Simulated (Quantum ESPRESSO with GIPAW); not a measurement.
# KY3F10: which site gives which 19F line?

The values are calculated: DFT, PBEsol, plane-wave PAW (pslibrary 1.0.0 recipes), scalar-relativistic, GIPAW shieldings (Quantum ESPRESSO with GIPAW, a patched development version). Shifts follow from reference lines fitted to measured solids with this functional and these files. 19F: δ = (90.6 − σ) / 1.258, zero at CFCl3, fitted to 14 measured values, from BaF2, BaLiF3, CdF2, InF3, K3YF6, KF, LiF, MgF2 and NaF and others, with a scatter of 7.1 ppm r.m.s. (CaF2 and ScF3 fall off this line, as semilocal functionals put their cations' empty d or f shells too low, and are left out), on σ without the shape term. Kinds of site that fitted badly were split off after the misses were seen, so the scatter is that of the points kept. Spans are on the shift scale.

```
Y K F
1.0
     4.46946    2.58045    3.33994
    -4.46946    2.58045    3.33994
     0.00000   -5.16089    3.33994
Y K F
3 1 10
Direct
  0.99322 0.51697 0.51697
  0.51697 0.99322 0.51697
  0.51697 0.51697 0.99322
  0.06386 0.06386 0.06386
  0.77654 0.49114 0.77654
  0.77654 0.77654 0.49114
  0.82600 0.18742 0.47159
  0.82600 0.47159 0.18742
  0.49114 0.77654 0.77654
  0.47159 0.18742 0.82600
  0.47159 0.82600 0.18742
  0.32274 0.32274 0.32274
  0.18742 0.47159 0.82600
  0.18742 0.82600 0.47159
```

The cell is a computed entry of the Materials Project; it need not be the form that is stable at ambient conditions. The coordinates shown are those after relaxation (atoms relaxed).

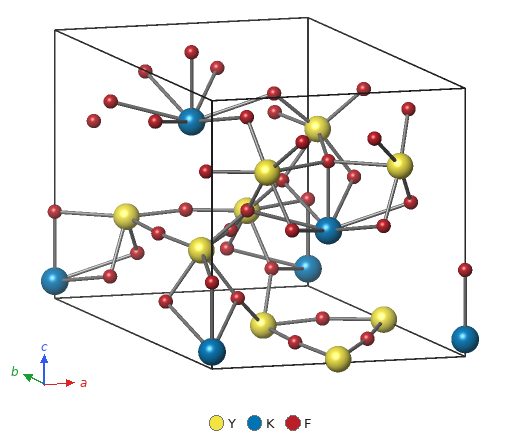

The structure (yttrium yellow, potassium blue, fluorine red). Bonds to atoms that aren't drawn are left out. Some periodic images of atoms are drawn too.

The F sites:

```
site  atom no.  atoms in cell  site symmetry  surroundings     bonds (Å)
F(1)         5              3              m   bound to Y2         2.143
F(2)         7              6              1  bound to Y2K  2.21 to 3.05
F(3)        12              1             3m  bound to KY3  2.59 to 2.71
```

The lines, in order of position:

```
line  δ_iso (ppm)  relative area  span (ppm)   skew
   A          5.3              3       270.2   0.66
   B        -40.2              6       219.9   0.82
   C       -148.2              1        14.5  -1.00
```

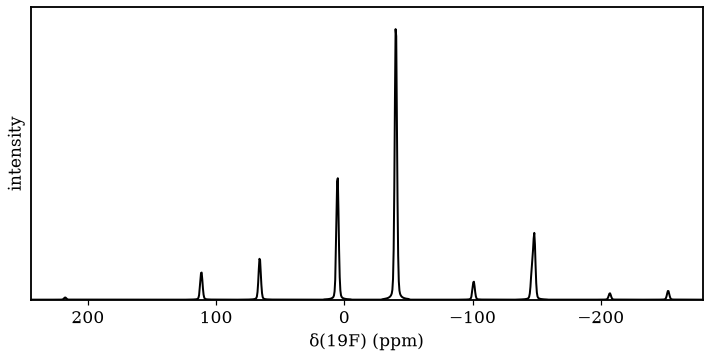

Simulated spectrum: 19F MAS at 30 kHz, 7.05 T (282.5 MHz), lines broadened by 2 ppm; rigid lattice, with dipolar and J couplings left out. Lines over 1.5 % of the strongest (ppm: area): 111.5: 0.10, 66.0: 0.15, 5.3: 0.45, -40.2: 1.00, -100.9: 0.07, -146.4: 0.10, -148.2: 0.22, -207.1: 0.02, -252.6: 0.03.

Q: Assign the lines to the sites.

A: A is F(1) (bound to Y2); B is F(2) (bound to Y2K); C is F(3) (bound to KY3). The areas settle A, B and C, whose multiplicities are unique. F(3) lies on an axis of order three or more, which demands an axial or isotropic tensor.

Wall times in the study that this comes from, which may hold more runs than are used here (PBEsol, KY3F10, 14 atoms, k-mesh 3×3×3, cutoff 55 Ry), all on 4 MPI ranks of Arm Neoverse V1, shared host:

| program | run | wall time |
| --- | --- | --- |
| Quantum ESPRESSO's pw.x | SCF | 70 s |
| Quantum ESPRESSO's gipaw.x | NMR shieldings | 9.2 min |

Each time is that of one step. Some steps read the files of earlier runs, which need not all be listed here.

[Banner, clock, file and message-heading lines were taken out of the pw.x and gipaw.x logs.]

[Logs are printed without paths, hosts, clocks, repeated set-up lines and the standing remarks that a program may print on its own settings, such as how far it seeks lower states.]

[Hosts, paths, dates, database ids (printed as entryN), source tags and the programs' standing remarks are cut or masked in the printed files.]

[This study's Quantum ESPRESSO runs used a patched development version (8.0dev).]
